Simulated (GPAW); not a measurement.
The N K edge of atom 2 in TaN (P-6m2), with 6 Ta at 2.23 Å (trigonal prismatic, site symmetry -6m2), was computed in 2 ways: excited-electron core hole (neutral cell) and no core hole. Program and functional: GPAW, LDA, without spin-orbit coupling, Gaussian full width 0.9 eV up to 4 eV, rising linearly to 3.5 eV at 25 eV; cells of 2 and 16 atoms (the run without a hole in the smaller).

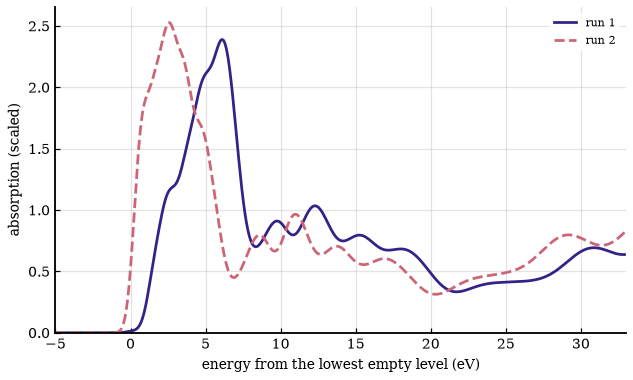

Each run is counted from its own lowest empty level or Fermi level and scaled to a mean of 1 over its first 20 eV.

Q: Which run is which?

Run 1: no core hole (area from −2 to 6 eV 7.3, main maxima 6.1 eV (2.39), 9.8 eV (0.91) and 12.3 eV (1.03)). Run 2: excited-electron core hole (neutral cell) (area from −2 to 6 eV 11.2, main maxima 2.6 eV (2.53), 8.6 eV (0.80), 11.0 eV (0.97) and 13.7 eV (0.71)). With each curve scaled to its own mean, the area from −2 to 6 eV with the hole is 11.2 against 7.3, and the centre of weight from −1 to 20 eV moves by -1.9 eV: the hole pulls the absorber's empty states down.

Run times and hardware (GPAW, LDA, TaN, cutoff 500 eV), all on 2 MPI ranks of Arm Neoverse N1, shared host:

| run | atoms | k-mesh | spectrum's k-mesh | empty bands | core hole | wall time |
| --- | --- | --- | --- | --- | --- | --- |
| SCF | 2 | 10×10×9 | – | – | – | 19 s |
| core-level spectrum | 2 | 13×13×12 | 12×12×11 | 21 | – | 2.2 min |
| core-level spectrum | 16 | 4×5×5 | 6×6×6 | 145 | XCH | 40 min |

[Hosts, paths, dates, database ids (printed as entryN), source tags and the programs' standing remarks are cut or masked in the printed files.]

[Lists of maxima count a maximum above −3 eV only where it reaches 4 % of the highest in the window and stands out from its surroundings by 2 % of it (1.5 % where it reaches 55 %); shoulders and weaker maxima are passed over, and of the rest the first, up to two pre-edge ones and the few strongest are named.]
